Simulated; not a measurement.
**Si2C (triplet): SPW92, PBE, r2SCAN, PBE0, B3LYP, BHLYP over vertical spin and charge gaps and displaced geometries, cc-pVDZ**

How well do these functionals follow the top wave-function level for Si2C (triplet) over vertical spin and charge gaps and displaced geometries?

Computed with an electronic-structure code, Gaussian basis. Level: cc-pVDZ, all electrons in the functionals.

The runs, in order: SPW92, PBE, r2SCAN, PBE0, B3LYP, BHLYP, at charge 0, triplet; charge 0, singlet; charge 0, quintet; charge 1, doublet; charge 1, quartet; displaced geometry v1; displaced geometry v2 (not every functional at every point).

18 further runs of the same task are left out: 6 that didn't finish, 12 set aside as unsound or not needed.

### 1 What is computed

The geometry is a PBE0/def2-TZVP stationary point (not a proven minimum).

3 atoms, charge 0, spin multiplicity 3.

Atoms are counted from 1 here; the program's logs count them from 0.

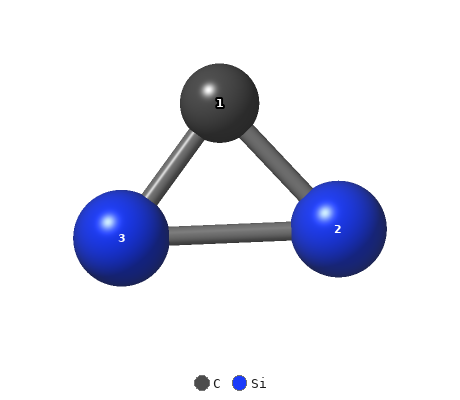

The geometry (carbon dark grey, silicon blue); atoms are numbered from 1 in the order of the file.

No dispersion term is added. B3LYP takes the VWN-RPA correlation.

The geometry shown and the zero of energy belong to the point charge 0, triplet. The yardstick, UCCSD(T), and other wave-function levels (R restricted, U unrestricted, valence and pair active spaces) come from earlier runs.

### 2 SPW92, charge 0, triplet

Input file in.yaml:

```yaml
crystal:
  periodic: [false, false, false]
  atoms:
    - {symbol: C, position_ang: [0.000000, -1.134324, -0.058627]}
    - {symbol: Si, position_ang: [0.000000, 0.227422, 1.155842]}
    - {symbol: Si, position_ang: [0.000000, 0.257669, -1.130771]}
basis:
  gaussian: {orbitals: cc-pVDZ}
magnetization: {spin_polarized: true, initial_magnetization: 2}
hamiltonian: {xc: {name: SPW92}}
```

On the command line:

```bash
$ dft run in.yaml --threads 1 --pin off --events-out ev --progress --plain --max-ram 2393MiB
```

Log (excerpt; [...] marks lines left out):

```text
Functional definition: SPW92
  name "SPW92"
  cite "Dirac, Proc. Camb. Phil. Soc. 26, 376 (1930) doi:10.1017/S0305004100016108"
  cite "Slater, Phys. Rev. 81, 385 (1951) doi:10.1103/PhysRev.81.385"
  cite "Perdew & Wang, Phys. Rev. B 45, 13244 (1992) doi:10.1103/PhysRevB.45.13244"
[...]
503 factors; integrals over basis functions are off by at most 8.2e-4 eV
[...]
mean field -16714.28711989 eV, -614.2387223053 hartree, gradient 3.8e-5 eV, S^2 2.004821; 7 other end points of the search recorded, 0 dependent functions left out
reference -16714.28714419 eV, -614.2387231981 hartree; 18, 16 occupied and 32, 34 virtual orbitals, 503 factors
Total energy: -16714.28714419 eV, -614.2387231981 hartree
```

It took 2.7 s on 1 thread of Arm Neoverse V1, shared host.

From the report: ⟨S²⟩ of the determinant 2.005 (pure triplet: 2.00).

### 3 SPW92, displaced geometry v1

Input file in.yaml:

```yaml
crystal:
  periodic: [false, false, false]
  atoms:
    - {symbol: C, position_ang: [-0.019071, -1.145456, -0.031885]}
    - {symbol: Si, position_ang: [-0.019904, 0.200147, 1.171431]}
    - {symbol: Si, position_ang: [0.028060, 0.289704, -1.157795]}
basis:
  gaussian: {orbitals: cc-pVDZ}
magnetization: {spin_polarized: true, initial_magnetization: 2}
hamiltonian: {xc: {name: SPW92}}
```

Same command.

Log (excerpt; [...] marks lines left out):

```text
Functional definition: SPW92
  name "SPW92"
  cite "Dirac, Proc. Camb. Phil. Soc. 26, 376 (1930) doi:10.1017/S0305004100016108"
  cite "Slater, Phys. Rev. 81, 385 (1951) doi:10.1103/PhysRev.81.385"
  cite "Perdew & Wang, Phys. Rev. B 45, 13244 (1992) doi:10.1103/PhysRevB.45.13244"
[...]
503 factors; integrals over basis functions are off by at most 8.6e-4 eV
[...]
mean field -16714.30556008 eV, -614.2393999697 hartree, gradient 2.2e-5 eV, S^2 2.005076; 10 other end points of the search recorded, 0 dependent functions left out
reference -16714.30558445 eV, -614.2394008655 hartree; 18, 16 occupied and 32, 34 virtual orbitals, 503 factors
Total energy: -16714.30558445 eV, -614.2394008655 hartree
```

It took 3.6 s on 1 thread of Arm Neoverse V1, shared host.

From the report: ⟨S²⟩ of the determinant 2.005 (pure triplet: 2.00).

From charge 0, triplet: -1.8 kJ/mol.

### 4 SPW92, displaced geometry v2

Input file in.yaml:

```yaml
crystal:
  periodic: [false, false, false]
  atoms:
    - {symbol: C, position_ang: [0.104269, -1.127867, -0.064809]}
    - {symbol: Si, position_ang: [-0.060605, 0.242253, 1.161254]}
    - {symbol: Si, position_ang: [0.016015, 0.240076, -1.133539]}
basis:
  gaussian: {orbitals: cc-pVDZ}
magnetization: {spin_polarized: true, initial_magnetization: 2}
hamiltonian: {xc: {name: SPW92}}
```

Same command.

Log (excerpt; [...] marks lines left out):

```text
Functional definition: SPW92
  name "SPW92"
  cite "Dirac, Proc. Camb. Phil. Soc. 26, 376 (1930) doi:10.1017/S0305004100016108"
  cite "Slater, Phys. Rev. 81, 385 (1951) doi:10.1103/PhysRev.81.385"
  cite "Perdew & Wang, Phys. Rev. B 45, 13244 (1992) doi:10.1103/PhysRevB.45.13244"
[...]
503 factors; integrals over basis functions are off by at most 8.3e-4 eV
[...]
mean field -16714.26782809 eV, -614.2380133448 hartree, gradient 3.3e-5 eV, S^2 2.004859; 8 other end points of the search recorded, 0 dependent functions left out
reference -16714.26785247 eV, -614.2380142406 hartree; 18, 16 occupied and 32, 34 virtual orbitals, 503 factors
Total energy: -16714.26785247 eV, -614.2380142406 hartree
```

Run time: 3.4 s. Hardware: 1 thread of Arm Neoverse V1, shared host.

From the report: ⟨S²⟩ of the determinant 2.005 (pure triplet: 2.00).

From charge 0, triplet: +1.9 kJ/mol.

### 5 PBE, charge 0, triplet

Input file in.yaml:

```yaml
crystal:
  periodic: [false, false, false]
  atoms:
    - {symbol: C, position_ang: [0.000000, -1.134324, -0.058627]}
    - {symbol: Si, position_ang: [0.000000, 0.227422, 1.155842]}
    - {symbol: Si, position_ang: [0.000000, 0.257669, -1.130771]}
basis:
  gaussian: {orbitals: cc-pVDZ}
magnetization: {spin_polarized: true, initial_magnetization: 2}
hamiltonian: {xc: {name: PBE}}
output: {orbitals: {seedname: orbitals}}
```

Same command.

Log (excerpt; [...] marks lines left out):

```text
Functional definition: PBE
  name "PBE"
  cite "Perdew, Burke & Ernzerhof, Phys. Rev. Lett. 77, 3865 (1996) doi:10.1103/PhysRevLett.77.3865"
  parent pbe
[...]
503 factors; integrals over basis functions are off by at most 8.2e-4 eV
[...]
mean field -16777.58893294 eV, -616.5650210273 hartree, gradient 2.4e-5 eV, S^2 2.005439; 7 other end points of the search recorded, 0 dependent functions left out
reference -16777.58895933 eV, -616.5650219971 hartree; 18, 16 occupied and 32, 34 virtual orbitals, 503 factors
Total energy: -16777.58895933 eV, -616.5650219971 hartree
```

Run time: 6 s. Hardware: 1 thread of Arm Neoverse V1, shared host.

From the report: ⟨S²⟩ of the determinant 2.005 (pure triplet: 2.00).

### 6 PBE, charge 0, singlet

Changes to in.yaml since step 5:

```diff
@@ -8,3 +8,3 @@
   gaussian: {orbitals: cc-pVDZ}
-magnetization: {spin_polarized: true, initial_magnetization: 2}
+magnetization: {spin_polarized: true, initial_magnetization: 0}
 hamiltonian: {xc: {name: PBE}}
```

The command is unchanged.

Log (excerpt; [...] marks lines left out):

```text
Functional definition: PBE
  name "PBE"
  cite "Perdew, Burke & Ernzerhof, Phys. Rev. Lett. 77, 3865 (1996) doi:10.1103/PhysRevLett.77.3865"
  parent pbe
[...]
503 factors; integrals over basis functions are off by at most 8.2e-4 eV
[...]
mean field -16778.54987625 eV, -616.6003350427 hartree, gradient 1.1e-5 eV, S^2 0.000000; 3 other end points of the search recorded, 0 dependent functions left out
reference -16778.54990185 eV, -616.6003359835 hartree; 17, 17 occupied and 33, 33 virtual orbitals, 503 factors
Total energy: -16778.54990185 eV, -616.6003359835 hartree
```

Run time: 2.9 s. Hardware: 1 thread of Arm Neoverse V1, shared host.

From the report: ⟨S²⟩ of the determinant 0.000 (pure singlet: 0.00).

From charge 0, triplet: -92.7 kJ/mol.

### 7 PBE, charge 0, quintet

Changes to in.yaml since step 6:

```diff
@@ -8,3 +8,3 @@
   gaussian: {orbitals: cc-pVDZ}
-magnetization: {spin_polarized: true, initial_magnetization: 0}
+magnetization: {spin_polarized: true, initial_magnetization: 4}
 hamiltonian: {xc: {name: PBE}}
```

The command is unchanged.

Log (excerpt; [...] marks lines left out):

```text
Functional definition: PBE
  name "PBE"
  cite "Perdew, Burke & Ernzerhof, Phys. Rev. Lett. 77, 3865 (1996) doi:10.1103/PhysRevLett.77.3865"
  parent pbe
[...]
503 factors; integrals over basis functions are off by at most 8.2e-4 eV
[...]
mean field -16774.95874572 eV, -616.4683634298 hartree, gradient 4.2e-5 eV, S^2 6.010209; 10 other end points of the search recorded, 0 dependent functions left out
reference -16774.95877452 eV, -616.4683644880 hartree; 19, 15 occupied and 31, 35 virtual orbitals, 503 factors
Total energy: -16774.95877452 eV, -616.4683644880 hartree
```

Wall time 9 s (1 thread of Arm Neoverse V1, shared host).

From the report: ⟨S²⟩ of the determinant 6.010 (pure quintet: 6.00).

From charge 0, triplet: +253.8 kJ/mol.

### 8 PBE, charge 1, doublet

Changes to in.yaml since step 7:

```diff
@@ -8,3 +8,4 @@
   gaussian: {orbitals: cc-pVDZ}
-magnetization: {spin_polarized: true, initial_magnetization: 4}
+total_charge: 1
+magnetization: {spin_polarized: true, initial_magnetization: 1}
 hamiltonian: {xc: {name: PBE}}
```

Launched as before.

Log (excerpt; [...] marks lines left out):

```text
Functional definition: PBE
  name "PBE"
  cite "Perdew, Burke & Ernzerhof, Phys. Rev. Lett. 77, 3865 (1996) doi:10.1103/PhysRevLett.77.3865"
  parent pbe
[...]
503 factors; integrals over basis functions are off by at most 8.2e-4 eV
[...]
mean field -16769.82128225 eV, -616.2795651296 hartree, gradient 2.3e-5 eV, S^2 0.772581; 8 other end points of the search recorded, 0 dependent functions left out
reference -16769.82130816 eV, -616.2795660816 hartree; 17, 16 occupied and 33, 34 virtual orbitals, 503 factors
Total energy: -16769.82130816 eV, -616.2795660816 hartree
```

It took 5.5 s on 1 thread of Arm Neoverse V1, shared host.

From the report: ⟨S²⟩ of the determinant 0.773 (pure doublet: 0.75).

From charge 0, triplet: +749.5 kJ/mol.

### 9 PBE, charge 1, quartet

Changes to in.yaml since step 8:

```diff
@@ -9,3 +9,3 @@
 total_charge: 1
-magnetization: {spin_polarized: true, initial_magnetization: 1}
+magnetization: {spin_polarized: true, initial_magnetization: 3}
 hamiltonian: {xc: {name: PBE}}
```

The command is unchanged.

Log (excerpt; [...] marks lines left out):

```text
Functional definition: PBE
  name "PBE"
  cite "Perdew, Burke & Ernzerhof, Phys. Rev. Lett. 77, 3865 (1996) doi:10.1103/PhysRevLett.77.3865"
  parent pbe
[...]
503 factors; integrals over basis functions are off by at most 8.2e-4 eV
[...]
mean field -16768.70074465 eV, -616.2383861322 hartree, gradient 6.3e-5 eV, S^2 3.757583; 6 other end points of the search recorded, 0 dependent functions left out
reference -16768.70077240 eV, -616.2383871522 hartree; 18, 15 occupied and 32, 35 virtual orbitals, 503 factors
Total energy: -16768.70077240 eV, -616.2383871522 hartree
```

Wall time 4.2 s (1 thread of Arm Neoverse V1, shared host).

From the report: ⟨S²⟩ of the determinant 3.758 (pure quartet: 3.75).

From charge 0, triplet: +857.6 kJ/mol.

### 10 PBE, displaced geometry v1

Input file in.yaml:

```yaml
crystal:
  periodic: [false, false, false]
  atoms:
    - {symbol: C, position_ang: [-0.019071, -1.145456, -0.031885]}
    - {symbol: Si, position_ang: [-0.019904, 0.200147, 1.171431]}
    - {symbol: Si, position_ang: [0.028060, 0.289704, -1.157795]}
basis:
  gaussian: {orbitals: cc-pVDZ}
magnetization: {spin_polarized: true, initial_magnetization: 2}
hamiltonian: {xc: {name: PBE}}
output: {orbitals: {seedname: orbitals}}
```

The command is unchanged.

Log (excerpt; [...] marks lines left out):

```text
Functional definition: PBE
  name "PBE"
  cite "Perdew, Burke & Ernzerhof, Phys. Rev. Lett. 77, 3865 (1996) doi:10.1103/PhysRevLett.77.3865"
  parent pbe
[...]
503 factors; integrals over basis functions are off by at most 8.6e-4 eV
[...]
mean field -16777.62801302 eV, -616.5664571938 hartree, gradient 1.3e-5 eV, S^2 2.005490; 10 other end points of the search recorded, 0 dependent functions left out
reference -16777.62803947 eV, -616.5664581657 hartree; 18, 16 occupied and 32, 34 virtual orbitals, 503 factors
Total energy: -16777.62803947 eV, -616.5664581657 hartree
```

Run time: 8.5 s. Hardware: 1 thread of Arm Neoverse V1, shared host.

From the report: ⟨S²⟩ of the determinant 2.005 (pure triplet: 2.00).

From charge 0, triplet: -3.8 kJ/mol.

### 11 PBE, displaced geometry v2

Input file in.yaml:

```yaml
crystal:
  periodic: [false, false, false]
  atoms:
    - {symbol: C, position_ang: [0.104269, -1.127867, -0.064809]}
    - {symbol: Si, position_ang: [-0.060605, 0.242253, 1.161254]}
    - {symbol: Si, position_ang: [0.016015, 0.240076, -1.133539]}
basis:
  gaussian: {orbitals: cc-pVDZ}
magnetization: {spin_polarized: true, initial_magnetization: 2}
hamiltonian: {xc: {name: PBE}}
output: {orbitals: {seedname: orbitals}}
```

Same command.

Log (excerpt; [...] marks lines left out):

```text
Functional definition: PBE
  name "PBE"
  cite "Perdew, Burke & Ernzerhof, Phys. Rev. Lett. 77, 3865 (1996) doi:10.1103/PhysRevLett.77.3865"
  parent pbe
[...]
503 factors; integrals over basis functions are off by at most 8.3e-4 eV
[...]
mean field -16777.57610276 eV, -616.5645495268 hartree, gradient 2.8e-5 eV, S^2 2.005561; 8 other end points of the search recorded, 0 dependent functions left out
reference -16777.57612926 eV, -616.5645505009 hartree; 18, 16 occupied and 32, 34 virtual orbitals, 503 factors
Total energy: -16777.57612926 eV, -616.5645505009 hartree
```

Run time: 7 s. Hardware: 1 thread of Arm Neoverse V1, shared host.

From the report: ⟨S²⟩ of the determinant 2.006 (pure triplet: 2.00).

From charge 0, triplet: +1.2 kJ/mol.

### 12 r2SCAN, charge 0, triplet

Input file in.yaml:

```yaml
crystal:
  periodic: [false, false, false]
  atoms:
    - {symbol: C, position_ang: [0.000000, -1.134324, -0.058627]}
    - {symbol: Si, position_ang: [0.000000, 0.227422, 1.155842]}
    - {symbol: Si, position_ang: [0.000000, 0.257669, -1.130771]}
basis:
  gaussian: {orbitals: cc-pVDZ}
magnetization: {spin_polarized: true, initial_magnetization: 2}
hamiltonian: {xc: {name: r2SCAN}}
output: {forces: true}
```

The command is unchanged.

Log:

```text
Functional definition: r2SCAN
  name "r2SCAN"
  cite "Furness, Kaplan, Ning, Perdew & Sun, J. Phys. Chem. Lett. 11, 8208 (2020) doi:10.1021/acs.jpclett.0c02405"
  cite "Furness, Kaplan, Ning, Perdew & Sun, J. Phys. Chem. Lett. 11, 9248 (2020) doi:10.1021/acs.jpclett.0c03077"
  parent r2scan
  parameter k0 = 0.174
  parameter k1 = 0.065
  parameter a1 = 4.9479
  exchange = r2scan_x(k0 = k0, k1 = k1, a1 = a1)
  correlation = r2scan_c
503 factors; integrals over basis functions are off by at most 8.2e-4 eV
mean field evaluation 1: about -16772.4155 eV, gradient 4.6e1 eV
mean field evaluation 2: about -16696.9094 eV, gradient 8.3e1 eV
mean field evaluation 4: about -16783.3719 eV, gradient 1.2e1 eV
mean field evaluation 8: about -16784.6958 eV, gradient 3.5e-1 eV
mean field evaluation 16: about -16784.6976 eV, gradient 5.9e-3 eV
mean field evaluation 32: about -16784.4112 eV, gradient 1.1e0 eV
mean field -16784.69759670 eV, -616.8262596022 hartree, gradient 8.9e-6 eV, S^2 2.014958; 3 other end points of the search recorded, 0 dependent functions left out
the calculation of the forces begins
reference -16784.69760547 eV, -616.8262599245 hartree; 18, 16 occupied and 32, 34 virtual orbitals, 503 factors
Total energy: -16784.69760547 eV, -616.8262599245 hartree
Atom 0 at     0.000000    -1.134324    -0.058627 Å, force     0.000000    -0.721222     0.204888 eV/Å
Atom 1 at     0.000000     0.227422     1.155842 Å, force    -0.000000     0.207186     0.472674 eV/Å
Atom 2 at     0.000000     0.257669    -1.130771 Å, force     0.000000     0.514036    -0.677563 eV/Å
Dipole moment:    -0.000000     0.376522    -0.072995 e Å
```

Wall time 9.5 s (1 thread of Arm Neoverse V1, shared host).

From the report: ⟨S²⟩ of the determinant 2.015 (pure triplet: 2.00).

### 13 r2SCAN, charge 0, singlet

Changes to in.yaml since step 12:

```diff
@@ -8,4 +8,3 @@
   gaussian: {orbitals: cc-pVDZ}
-magnetization: {spin_polarized: true, initial_magnetization: 2}
+magnetization: {spin_polarized: true, initial_magnetization: 0}
 hamiltonian: {xc: {name: r2SCAN}}
-output: {forces: true}
```

Launched as before.

Log (excerpt; [...] marks lines left out):

```text
Functional definition: r2SCAN
  name "r2SCAN"
  cite "Furness, Kaplan, Ning, Perdew & Sun, J. Phys. Chem. Lett. 11, 8208 (2020) doi:10.1021/acs.jpclett.0c02405"
  cite "Furness, Kaplan, Ning, Perdew & Sun, J. Phys. Chem. Lett. 11, 9248 (2020) doi:10.1021/acs.jpclett.0c03077"
  parent r2scan
[...]
503 factors; integrals over basis functions are off by at most 8.2e-4 eV
[...]
mean field -16785.53797042 eV, -616.8571427668 hartree, gradient 6.4e-6 eV, S^2 0.000000; 4 other end points of the search recorded, 0 dependent functions left out
reference -16785.53797901 eV, -616.8571430824 hartree; 17, 17 occupied and 33, 33 virtual orbitals, 503 factors
Total energy: -16785.53797901 eV, -616.8571430824 hartree
```

Wall time 16 s (1 thread of Arm Neoverse V1, shared host).

From the report: ⟨S²⟩ of the determinant 0.000 (pure singlet: 0.00).

From charge 0, triplet: -81.1 kJ/mol.

### 14 r2SCAN, charge 0, quintet

Changes to in.yaml since step 13:

```diff
@@ -8,3 +8,4 @@
   gaussian: {orbitals: cc-pVDZ}
-magnetization: {spin_polarized: true, initial_magnetization: 0}
+magnetization: {spin_polarized: true, initial_magnetization: 4}
 hamiltonian: {xc: {name: r2SCAN}}
+output: {forces: true}
```

The command is unchanged.

Log:

```text
Functional definition: r2SCAN
  name "r2SCAN"
  cite "Furness, Kaplan, Ning, Perdew & Sun, J. Phys. Chem. Lett. 11, 8208 (2020) doi:10.1021/acs.jpclett.0c02405"
  cite "Furness, Kaplan, Ning, Perdew & Sun, J. Phys. Chem. Lett. 11, 9248 (2020) doi:10.1021/acs.jpclett.0c03077"
  parent r2scan
  parameter k0 = 0.174
  parameter k1 = 0.065
  parameter a1 = 4.9479
  exchange = r2scan_x(k0 = k0, k1 = k1, a1 = a1)
  correlation = r2scan_c
503 factors; integrals over basis functions are off by at most 8.2e-4 eV
mean field evaluation 1: about -16771.8319 eV, gradient 4.1e1 eV
mean field evaluation 2: about -16704.3099 eV, gradient 7.9e1 eV
mean field evaluation 4: about -16781.5575 eV, gradient 8.5e0 eV
mean field evaluation 8: about -16782.2281 eV, gradient 1.1e-1 eV
mean field evaluation 16: about -16782.2295 eV, gradient 2.9e-3 eV
mean field evaluation 32: about -16780.7241 eV, gradient 1.1e1 eV
mean field evaluation 64: about -16781.9647 eV, gradient 3.8e0 eV
mean field -16782.22954950 eV, -616.7355605404 hartree, gradient 3.6e-6 eV, S^2 6.022412; 9 other end points of the search recorded, 0 dependent functions left out
the calculation of the forces begins
reference -16782.22955897 eV, -616.7355608885 hartree; 19, 15 occupied and 31, 35 virtual orbitals, 503 factors
Total energy: -16782.22955897 eV, -616.7355608885 hartree
Atom 0 at     0.000000    -1.134324    -0.058627 Å, force    -0.000000    -1.452427     0.064089 eV/Å
Atom 1 at     0.000000     0.227422     1.155842 Å, force    -0.000000     0.619432     1.705935 eV/Å
Atom 2 at     0.000000     0.257669    -1.130771 Å, force     0.000000     0.832996    -1.770024 eV/Å
Dipole moment:    -0.000000     0.242272    -0.072821 e Å
```

Run time: 17 s. Hardware: 1 thread of Arm Neoverse V1, shared host.

From the report: ⟨S²⟩ of the determinant 6.022 (pure quintet: 6.00).

From charge 0, triplet: +238.1 kJ/mol.

### 15 r2SCAN, charge 1, doublet

Changes to in.yaml since step 14:

```diff
@@ -8,3 +8,4 @@
   gaussian: {orbitals: cc-pVDZ}
-magnetization: {spin_polarized: true, initial_magnetization: 4}
+total_charge: 1
+magnetization: {spin_polarized: true, initial_magnetization: 1}
 hamiltonian: {xc: {name: r2SCAN}}
```

Same command.

Log:

```text
Functional definition: r2SCAN
  name "r2SCAN"
  cite "Furness, Kaplan, Ning, Perdew & Sun, J. Phys. Chem. Lett. 11, 8208 (2020) doi:10.1021/acs.jpclett.0c02405"
  cite "Furness, Kaplan, Ning, Perdew & Sun, J. Phys. Chem. Lett. 11, 9248 (2020) doi:10.1021/acs.jpclett.0c03077"
  parent r2scan
  parameter k0 = 0.174
  parameter k1 = 0.065
  parameter a1 = 4.9479
  exchange = r2scan_x(k0 = k0, k1 = k1, a1 = a1)
  correlation = r2scan_c
503 factors; integrals over basis functions are off by at most 8.2e-4 eV
mean field evaluation 1: about -16748.3206 eV, gradient 6.9e1 eV
mean field evaluation 2: about -16659.0958 eV, gradient 8.9e1 eV
mean field evaluation 4: about -16771.4268 eV, gradient 2.2e1 eV
mean field evaluation 8: about -16776.7237 eV, gradient 1.2e0 eV
mean field evaluation 16: about -16776.7743 eV, gradient 3.3e-2 eV
mean field evaluation 32: about -16776.7744 eV, gradient 9.1e-5 eV
mean field evaluation 64: about -16776.7744 eV, gradient 1.7e-5 eV
mean field -16776.77438464 eV, -616.5350869293 hartree, gradient 1.7e-5 eV, S^2 0.989805; 5 other end points of the search recorded, 0 dependent functions left out
the calculation of the forces begins
reference -16776.77439386 eV, -616.5350872683 hartree; 17, 16 occupied and 33, 34 virtual orbitals, 503 factors
Total energy: -16776.77439386 eV, -616.5350872683 hartree
Atom 0 at     0.000000    -1.134324    -0.058627 Å, force    -0.000000     1.739421     0.482804 eV/Å
Atom 1 at     0.000000     0.227422     1.155842 Å, force    -0.000000    -1.126090     1.255186 eV/Å
Atom 2 at     0.000000     0.257669    -1.130771 Å, force     0.000000    -0.613331    -1.737990 eV/Å
Dipole moment:    -0.000000     0.371630    -0.027033 e Å
```

Wall time 9.5 s (1 thread of Arm Neoverse V1, shared host).

From the report: ⟨S²⟩ of the determinant 0.990 (pure doublet: 0.75).

From charge 0, triplet: +764.5 kJ/mol.

[end of part 1 of 3]
